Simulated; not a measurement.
# TiAl (Pm-3m): following an unstable mode, part 2 of 3

Wanted: the energy along a soft mode of TiAl (Pm-3m) and the structure at the end.

DFT PBEsol, scalar-relativistic, plane waves, PAW; PAW set soft_1.

So far, highest frequency on the path or at a solved wavevector (cm⁻¹): step 2 (the dispersion) 346. Also lowest frequency on the path (cm⁻¹): step 2 -123.

The database entry behind the starting cell lists a temperature of 1381 K, so it need not match the best structure at ambient conditions.

### Step 6. Relaxing from the distorted cell

Starting from the lowest point found, all atoms and the cell are let go, so that strain and other modes of the same symmetry can join in.

The input, input.yaml:

```yaml
crystal:
  lattice:
    - [-3.1556724881, 0.0, 0.0]
    - [0.0, -3.1556724881, -3.1556724881]
    - [0.0, -3.1556724881, 3.1556724881]
  atoms:
    - { symbol: Ti, position: [0.5, 0.0221026086, 0.5221026086] }
    - { symbol: Ti, position: [0.5, 0.4778973914, -0.0221026086] }
    - { symbol: Al, position: [0.0, 0.9778177234, 0.0221822766] }
    - { symbol: Al, position: [0.0, 0.5221822766, 0.4778177234] }
kpoints:
  mp_grid: { grid: [14, 10, 10] }
hamiltonian:
  xc: pbesol
  pseudopotentials: { kind: paw, paw: { folder: soft_1 }, xc_functional: pbe }
scf:
  occupations: { method: methfessel_paxton, width: 0.2 }
output:
  forces: true
  stress: true
  eigenvalues: true
relax:
  adjacent_minimum: "off"
  f_tol: 0.002
  max_steps: 120
  cell: { stress_tol: 0.03 }
```

Command:

```bash
dft run input.yaml --threads 4 --pin off --max-ram 10240MiB --backend cpu --events-out ev --progress --plain --runs-dir out
```

Numbers of over 12 decimals in the logs are rounded to 6 here.

Log:

```text
[...]
Crystal: 4 atoms, lattice volume = 62.850 Å³
Basis set: ecut = 420 eV, 1243 PW (Γ), exchange–correlation on 48×60×60 points (8 copies of the dense FFT grid, shifted against one another)
Bands: 19, of which v1, the nominal top of the filled ones, is band 15 counted from 1 (14 counted from 0)
Symmetry: 8 space group operations
[...]
k-points: 248 of 1400
[...]
SCF iter   1: F=—  HF=-5998.481115 eV  |F-HF|=—  |Δ(HF+E_count)|=         —  Δρ=4.43e-2  dr2=1.18e0  ethr=3.10e-3  ⟨swp⟩=5.2  Hψ=19626  notcnv=0
[...]
SCF iter   8: F=-5998.022535 eV  HF=-5998.022535 eV  |F-HF|=7.96e-10  |Δ(HF+E_count)|=   2.39e-8  S|Δr|=    0.00e0  Δρ=1.85e-6  dr2=1.52e-9  ethr=3.33e-10  ⟨swp⟩=4.2  Hψ=15399  notcnv=0
SCF 1 converged in 8 iterations: F = -5998.022535 eV  dr2 = 1.52e-9
[...]
relax step   1: F+E_penalty+E_count = -5998.02253543 eV  Δ(F+E_penalty+E_count) = +0.000e0 eV  max|allowed force component| = 1.069e-1 eV/Å  Δτ_max = 0.0000 Å  P = +0.341 GPa  Ω = 62.850 Å³  (8 SCF iters, dr2 threshold 1.00e-7 eV, accepted)
Crystal: 4 atoms, lattice volume = 62.966 Å³
Basis set: ecut = 420 eV, 1215 PW (Γ), exchange–correlation on 48×60×60 points (8 copies of the dense FFT grid, shifted against one another)
[...]
iter 1 solved again at ethr=7.80e-5 eV; its pass at ethr=3.10e-3 eV (dr2=2.34e-2 eV) is discarded
[...]
SCF iter   6: F=-5998.097549 eV  HF=-5998.097549 eV  |F-HF|=9.00e-9  |Δ(HF+E_count)|=   1.23e-7  S|Δr|=    0.00e0  Δρ=7.04e-6  dr2=2.80e-8  ethr=1.33e-9  ⟨swp⟩=6.0  Hψ=20371  notcnv=0
SCF 2 converged in 6 iterations: F = -5998.097549 eV  dr2 = 2.80e-8
relax step   2: F+E_penalty+E_count = -5998.09754900 eV  Δ(F+E_penalty+E_count) = -7.501e-2 eV  max|allowed force component| = 1.521e-1 eV/Å  Δτ_max = 0.0350 Å  P = +0.107 GPa  Ω = 62.966 Å³  energy of the carried Pulay correction = -2.126e-5 eV  (6 SCF iters, dr2 threshold 4.00e-7 eV, accepted)
Crystal: 4 atoms, lattice volume = 62.825 Å³
Basis set: ecut = 420 eV, 1233 PW (Γ), exchange–correlation on 48×60×60 points (8 copies of the dense FFT grid, shifted against one another)
[...]
SCF iter   6: F=-5998.169167 eV  HF=-5998.169167 eV  |F-HF|=1.80e-8  |Δ(HF+E_count)|=   1.61e-7  S|Δr|=    0.00e0  Δρ=9.77e-6  dr2=4.93e-8  ethr=1.33e-9  ⟨swp⟩=6.2  Hψ=23278  notcnv=0
SCF 3 converged in 6 iterations: F = -5998.169167 eV  dr2 = 4.93e-8
relax step   3: F+E_penalty+E_count = -5998.16916666 eV  Δ(F+E_penalty+E_count) = -7.162e-2 eV  max|allowed force component| = 2.169e-1 eV/Å  Δτ_max = 0.0547 Å  P = +0.729 GPa  Ω = 62.825 Å³  energy of the carried Pulay correction = +4.688e-6 eV  (6 SCF iters, dr2 threshold 4.00e-7 eV, accepted)
[... from here on, the SCF cycles and remarks between the steps are left out ...]
relax step   4: F+E_penalty+E_count = -5998.12067673 eV  Δ(F+E_penalty+E_count) = +4.849e-2 eV  max|allowed force component| = 1.126e0 eV/Å  Δτ_max = 0.1463 Å  P = +0.508 GPa  Ω = 63.642 Å³  energy of the carried Pulay correction = -1.444e-4 eV  (6 SCF iters, dr2 threshold 4.00e-7 eV, rejected (line search))
relax step   5: F+E_penalty+E_count = -5998.19893262 eV  Δ(F+E_penalty+E_count) = -2.977e-2 eV  max|allowed force component| = 1.268e-1 eV/Å  Δτ_max = 0.0264 Å  P = -0.047 GPa  Ω = 63.336 Å³  energy of the carried Pulay correction = -8.895e-5 eV  (9 SCF iters, accepted)
relax step   6: F+E_penalty+E_count = -5998.22066948 eV  Δ(F+E_penalty+E_count) = -2.174e-2 eV  max|allowed force component| = 6.229e-2 eV/Å  Δτ_max = 0.0236 Å  P = +0.086 GPa  Ω = 63.380 Å³  energy of the carried Pulay correction = -9.686e-5 eV  (5 SCF iters, dr2 threshold 4.00e-7 eV, accepted)
relax step   7: F+E_penalty+E_count = -5998.25223826 eV  Δ(F+E_penalty+E_count) = -3.157e-2 eV  max|allowed force component| = 2.372e-1 eV/Å  Δτ_max = 0.0247 Å  P = +0.199 GPa  Ω = 63.362 Å³  energy of the carried Pulay correction = -9.358e-5 eV  (6 SCF iters, dr2 threshold 4.00e-7 eV, accepted)
relax step   8: F+E_penalty+E_count = -5998.29160670 eV  Δ(F+E_penalty+E_count) = -3.937e-2 eV  max|allowed force component| = 4.852e-1 eV/Å  Δτ_max = 0.0274 Å  P = +0.571 GPa  Ω = 63.177 Å³  energy of the carried Pulay correction = -5.995e-5 eV  (6 SCF iters, dr2 threshold 4.00e-7 eV, accepted)
relax step   9: F+E_penalty+E_count = -5998.33529959 eV  Δ(F+E_penalty+E_count) = -4.369e-2 eV  max|allowed force component| = 3.104e-1 eV/Å  Δτ_max = 0.0572 Å  P = -0.046 GPa  Ω = 63.186 Å³  energy of the carried Pulay correction = -6.150e-5 eV  (6 SCF iters, dr2 threshold 4.00e-7 eV, accepted)
relax step  10: F+E_penalty+E_count = -5998.43783647 eV  Δ(F+E_penalty+E_count) = -1.025e-1 eV  max|allowed force component| = 4.828e-1 eV/Å  Δτ_max = 0.1523 Å  P = -1.249 GPa  Ω = 63.386 Å³  energy of the carried Pulay correction = -9.799e-5 eV  (6 SCF iters, dr2 threshold 4.00e-7 eV, accepted)
relax step  11: F+E_penalty+E_count = -5998.38667029 eV  Δ(F+E_penalty+E_count) = +5.117e-2 eV  max|allowed force component| = 4.261e-1 eV/Å  Δτ_max = 0.1347 Å  P = +0.833 GPa  Ω = 62.153 Å³  energy of the carried Pulay correction = +1.287e-4 eV  (6 SCF iters, dr2 threshold 4.00e-7 eV, rejected (line search))
relax step  12: F+E_penalty+E_count = -5998.49008182 eV  Δ(F+E_penalty+E_count) = -5.225e-2 eV  max|allowed force component| = 2.492e-2 eV/Å  Δτ_max = 0.0730 Å  P = +0.451 GPa  Ω = 62.425 Å³  energy of the carried Pulay correction = +7.840e-5 eV  (9 SCF iters, accepted)
relax step  13: F+E_penalty+E_count = -5998.49047148 eV  Δ(F+E_penalty+E_count) = -3.897e-4 eV  max|allowed force component| = 7.095e-4 eV/Å  Δτ_max = 0.0028 Å  P = -0.021 GPa  Ω = 62.659 Å³  energy of the carried Pulay correction = +3.515e-5 eV  (4 SCF iters, dr2 threshold 4.00e-7 eV, accepted)
relax step  14: F+E_penalty+E_count = -5998.53111911 eV  Δ(F+E_penalty+E_count) = -4.065e-2 eV  max|allowed force component| = 7.320e-4 eV/Å  Δτ_max = 0.0000 Å  P = +0.776 GPa  Ω = 62.659 Å³  stress off target by 2.16e0 GPa  SCF on the basis re-selected at this cell (its energy is not comparable with the rows above)  (7 SCF iters)
relax step  15: F+E_penalty+E_count = -5998.53842249 eV  Δ(F+E_penalty+E_count) = -7.303e-3 eV  max|allowed force component| = 1.712e-4 eV/Å  Δτ_max = 0.0000 Å  P = +0.237 GPa  Ω = 62.946 Å³  energy of the carried Pulay correction = -5.105e-5 eV  (4 SCF iters, dr2 threshold 4.00e-7 eV, accepted)
relax step  16: F+E_penalty+E_count = -5998.53922000 eV  Δ(F+E_penalty+E_count) = -7.975e-4 eV  max|allowed force component| = 1.610e-4 eV/Å  Δτ_max = 0.0000 Å  P = -0.005 GPa  Ω = 63.074 Å³  energy of the carried Pulay correction = -7.363e-5 eV  (4 SCF iters, dr2 threshold 4.00e-7 eV, accepted)
[...]
SCF iter   5: F=-5998.539306 eV  HF=-5998.539306 eV  |F-HF|=0.00e0  |Δ(HF+E_count)|=  2.39e-10  S|Δr|=    0.00e0  Δρ=5.73e-8  dr2=1.41e-12  ethr=1.00e-12  ⟨swp⟩=3.8  Hψ=19832  notcnv=0
SCF 17 converged in 5 iterations: F = -5998.539306 eV  dr2 = 1.41e-12
relax step  17: F+E_penalty+E_count = -5998.53930613 eV  Δ(F+E_penalty+E_count) = -8.613e-5 eV  max|allowed force component| = 1.624e-4 eV/Å  Δτ_max = 0.0000 Å  P = -0.003 GPa  Ω = 63.074 Å³  stress off target by 2.20e-2 GPa  SCF on the basis re-selected at this cell (its energy is not comparable with the rows above)  (5 SCF iters)
[...]
SCF converged after 5 iterations
[...]
Free energy (F): -5998.539306 eV
[...]
Internal energy: -5998.541044 eV  (E = F + TS)
E sigma→0 (E₀):  -5998.539740 eV
Entropy (-TS):   0.001737 eV (0.434 meV/atom)
Fermi energy:    11.202935 eV
Step filling:    the computed levels leave a gap of 0.0050 eV = 0.0 smearing widths at the electron count; against every level under it full and every level over it empty, smearing changes F+E_penalty+E_count by +2.246 meV and its σ→0 estimate by +1.811 meV
[...]
--- Forces (eV/Å), atoms counted from 1 ---
  atom   1  Ti     0.00000000    -0.00016242     0.00000000
  atom   2  Ti     0.00000000     0.00016242     0.00000000
  atom   3  Al     0.00000000     0.00000000    -0.00010384
  atom   4  Al     0.00000000     0.00000000     0.00010384
  max |Σ_I F_I| component: 1.36e-20 eV/Å
--- Stress (GPa, compression-positive) ---
       -0.021962       0.000000       0.000000
        0.000000       0.014518       0.000000
        0.000000       0.000000      -0.002809
  P = ⅓ Tr σ = -0.0034 GPa (-0.034 kbar)
--- Band table (eV; the first three rows and the last of 248) ---
  k-point 0: bands = [... 11 lower, 9.2579, 9.9826, 10.0864, 10.3249, 10.8557, 12.5943, 13.0330, 13.4406]
  k-point 1: bands = [... 11 lower, 9.1861, 9.5322, 10.3498, 10.5188, 10.8697, 12.6306, 13.0643, 13.4467]
  k-point 2: bands = [... 11 lower, 9.0018, 9.2872, 10.4188, 10.8421, 10.9035, 12.7296, 13.1562, 13.4450]
  k-point 247: bands = [... 11 lower, 9.9886, 10.0961, 10.7487, 10.7726, 10.7801, 10.9550, 10.9605, 12.5985]
--- Relaxed structure (15 steps of the walk, 13 accepted, 2 SCFs on fresh bases) ---
  F+E_penalty+E_count = -5998.53930613 eV   max|allowed force component| = 1.624e-4 eV/Å   (the final SCF, on the basis selected at the relaxed cell)
  cell:  # Å, volume = 63.0740 Å³
    - [-2.793265, 0.0, 0.0]
    - [0.0, -4.038191, -2.795900]
    - [0.0, -4.038191, 2.795900]
  atoms:
    - { symbol: Ti, position: [0.5, -2.423944064050554e-6, 0.499998] }
    - { symbol: Ti, position: [0.5, 0.500002, 2.4239440641338206e-6] }
    - { symbol: Al, position: [0, 1.000000, 2.0390996402497308e-7] }
    - { symbol: Al, position: [0, 0.500000, 0.500000] }
```

The job ended after 84 s (4 threads of Arm Neoverse V1, shared host; peak memory 0.57 GiB).

Step by step:

```tsv
step	energy less that of the first step (eV)	largest force component (eV/Å)	pressure (GPa)	volume (Å³)
1	0.0000	0.1069	0.34	62.85
2	-0.0750	0.1521	0.11	62.97
3	-0.1466	0.2169	0.73	62.82
4	-0.0981	1.1255	0.51	63.64
5	-0.1764	0.1268	-0.05	63.34
6	-0.1981	0.0623	0.09	63.38
7	-0.2297	0.2372	0.20	63.36
8	-0.2691	0.4852	0.57	63.18
9	-0.3128	0.3104	-0.05	63.19
10	-0.4153	0.4828	-1.25	63.39
11	-0.3641	0.4261	0.83	62.15
12	-0.4675	0.0249	0.45	62.42
13	-0.4679	0.0007	-0.02	62.66
14*	-0.5086	0.0007	0.78	62.66
15	-0.5159	0.0002	0.24	62.95
16	-0.5167	0.0002	-0.01	63.07
17*	-0.5168	0.0002	0.00	63.07
```

Relaxation steps marked * repeat the geometry before them on a plane-wave basis chosen anew for their cell, so energy and pressure can jump there. Relaxation steps 4, 11 were tried and not accepted.

The run keeps the 8 symmetry operations that it works with, so distortions that break them were not tested.

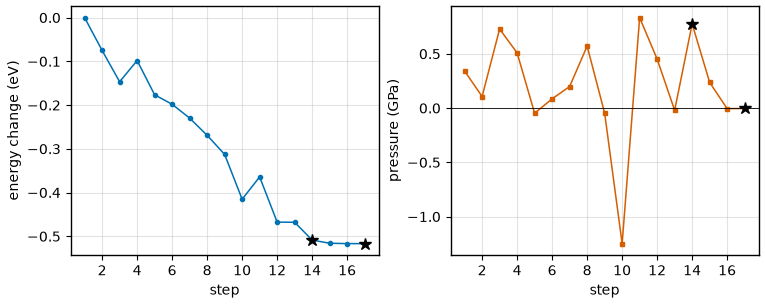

Energy and pressure along the relaxation. Stars mark steps on a basis chosen anew.

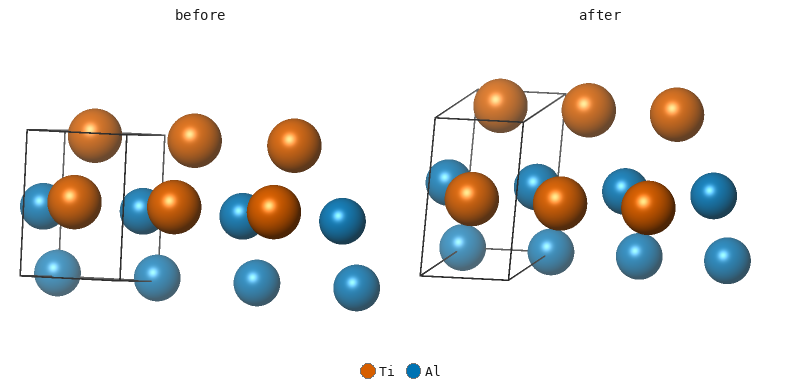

Before and after, at one scale.

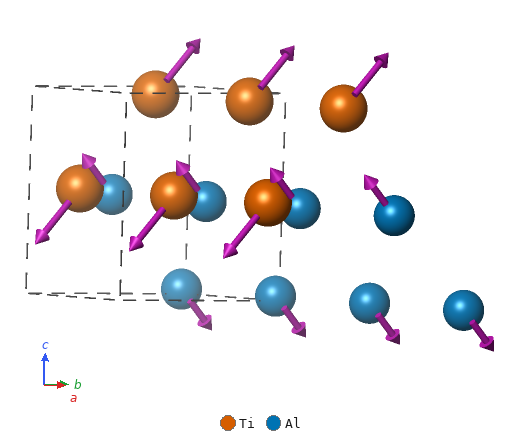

Displacements in the relaxation, exaggerated, measured against the changing cell; the longest in the cell stands for 0.18 Å. 3×1×1 cells are drawn. Some periodic images of atoms are drawn too.

```tsv
cell as run	before	after	change
a (Å)	3.156	2.793	-11.5 %
b (Å)	4.463	4.912	+10.1 %
c (Å)	4.463	4.912	+10.1 %
α (°)	90.00	69.39	-22.9 %
volume (Å³/atom)	15.71	15.77	+0.4 %
```

The atoms that moved most (Å, as changes of fractional coordinates times the final cell):

```tsv
atom	dx	dy	dz	length
Ti2	0.000	-0.179	0.000	0.179
Ti1	0.000	0.179	0.000	0.179
Al3	0.000	0.000	-0.124	0.124
Al4	0.000	0.000	0.124	0.124
```

The relaxed structure:

```xyz
4
Lattice="-2.7933 0.0000 0.0000 0.0000 -4.0382 -2.7959 0.0000 -4.0382 2.7959" Properties=species:S:1:pos:R:3 pbc="T T T"
Ti   -1.3966   -2.0191    1.3979
Ti   -1.3966   -2.0191   -1.3979
Al    0.0000   -4.0382   -2.7959
Al    0.0000   -4.0382    0.0000
```

Numbers from this step:

| Item | Value |
| --- | --- |
| pressure | -0.003418 GPa |
| volume per atom | 15.77 Å³ |

The distorted start has space group Cmmm; the relaxation ends in P4/mmm.

### Step 7. The new phase in its own primitive cell

The relaxed structure is symmetrised, reduced to its primitive cell and relaxed tightly, as its phonons need.

System of this step: TiAl (P4/mmm). Symmetry: P4/mmm, No. 123, tetragonal system. Conventional cell: a = 2.795 Å, b = 2.795 Å, c = 4.038 Å, α = 90.00°, β = 90.00°, γ = 90.00°. Nearest to Ti lie 4 Ti at 2.79 Å and 8 Al at 2.83 Å. Nearest to Al lie 4 Al at 2.79 Å and 8 Ti at 2.83 Å. Farther neighbours are not listed.

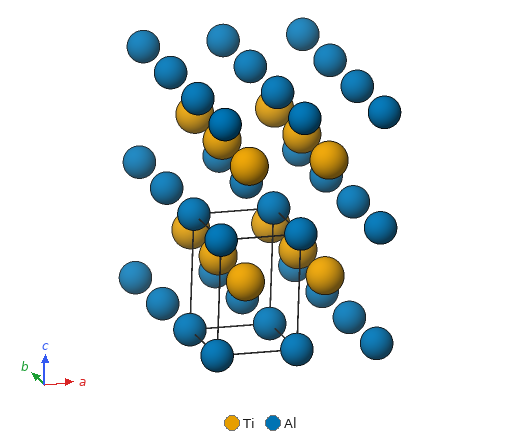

The cell of this step (titanium orange, aluminium blue). 2×3×2 cells are drawn. Some periodic images of atoms are drawn too.

input.yaml, the sections that differ from step 6:

```yaml
crystal:
  lattice:
    - [2.7945822002, 0.0, 0.0]
    - [0.0, 2.7945822002, 0.0]
    - [0.0, 0.0, 4.0381910838]
  atoms:
    - { symbol: Ti, position: [0.5, 0.5, 0.5] }
    - { symbol: Al, position: [0.0, 0.0, 0.0] }
kpoints:
  mp_grid: { grid: [16, 16, 10] }
relax:
  adjacent_minimum: "off"
  f_tol: 0.001
  max_steps: 60
  cell: { stress_tol: 0.01 }
# hamiltonian, scf, output: as in step 6
```

Log:

```text
[...]
Crystal: 2 atoms, lattice volume = 31.537 Å³
Basis set: ecut = 420 eV, 617 PW (Γ), exchange–correlation on 40×40×54 points (8 copies of the dense FFT grid, shifted against one another)
Bands: 12, of which v1, the nominal top of the filled ones, is band 8 counted from 1 (7 counted from 0)
Symmetry: 16 space group operations
[...]
k-points: 270 of 2560
[...]
k-point 269: bands = [... 4 lower, 8.5771, 8.8792, 8.8792, 13.1513, 13.4001, 13.9036, 15.4736, 15.4736]
--- Relaxed structure (3 steps of the walk, 3 accepted, 1 SCFs on fresh bases) ---
[...]
cell:  # Å, volume = 31.5379 Å³
    - [2.796429, 0, 0.0]
    - [0, 2.796429, 0.0]
    - [0.0, 0.0, 4.032969]
  atoms:
    - { symbol: Ti, position: [0.5, 0.5, 0.500000] }
    - { symbol: Al, position: [0, 0, 0.0] }
[key lines of the parts left out:]
SCF converged after 5 iterations
Free energy (F): -2999.270889 eV
Fermi energy:    11.188678 eV
P = ⅓ Tr σ = -0.0076 GPa (-0.076 kbar)
```

It took 6.1 s on 4 threads; peak memory 0.41 GiB; 22 s of CPU time.

Relaxation path:

```tsv
step	energy less that of the first step (eV)	largest force component (eV/Å)	pressure (GPa)	volume (Å³)
1	0.0000	0.0000	0.00	31.54
2	0.0000	0.0000	0.01	31.53
3	0.0000	0.0000	-0.01	31.54
4*	0.0000	0.0000	-0.01	31.54
```

Relaxation steps marked * repeat the geometry before them on a plane-wave basis chosen anew for their cell, so energy and pressure can jump there.

Forces are held to the 16 operations that the run works with; a distortion that breaks them can't arise in this run.

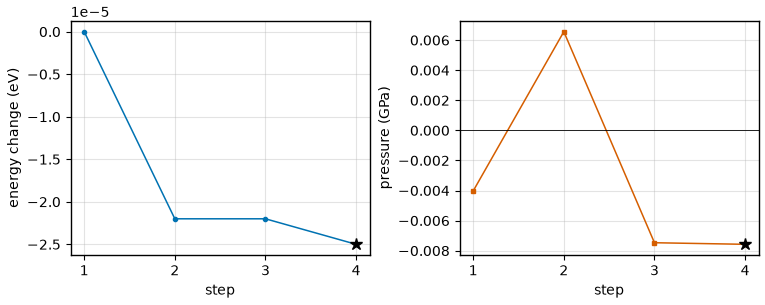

Energy and pressure along the relaxation. Stars mark steps on a basis chosen anew.

```tsv
conventional cell, symmetrised	before	after	change
a (Å)	2.795	2.796	+0.1 %
b (Å)	2.795	2.796	+0.1 %
c (Å)	4.038	4.033	-0.1 %
volume (Å³/atom)	15.77	15.77	+0.0 %
```

Final coordinates:

```
Ti Al
1.0
     2.79643    0.00000    0.00000
     0.00000    2.79643    0.00000
     0.00000    0.00000    4.03297
Ti Al
1 1
Direct
  0.50000 0.50000 0.50000
  0.00000 0.00000 0.00000
```

This step gave:

* pressure: -0.007576 GPa

The forces vanish by symmetry and the pressure is -0.008 GPa, within the tolerances set. The cell now holds 15.77 Å³/atom.

(Continued in part 3 of 3.)

[Logs are printed without paths, hosts, clocks, repeated set-up lines and the standing remarks that a program may print on its own settings, such as how far it seeks lower states.]

[Hosts, paths, dates, database ids (printed as entryN), source tags and the programs' standing remarks are cut or masked in the printed files.]
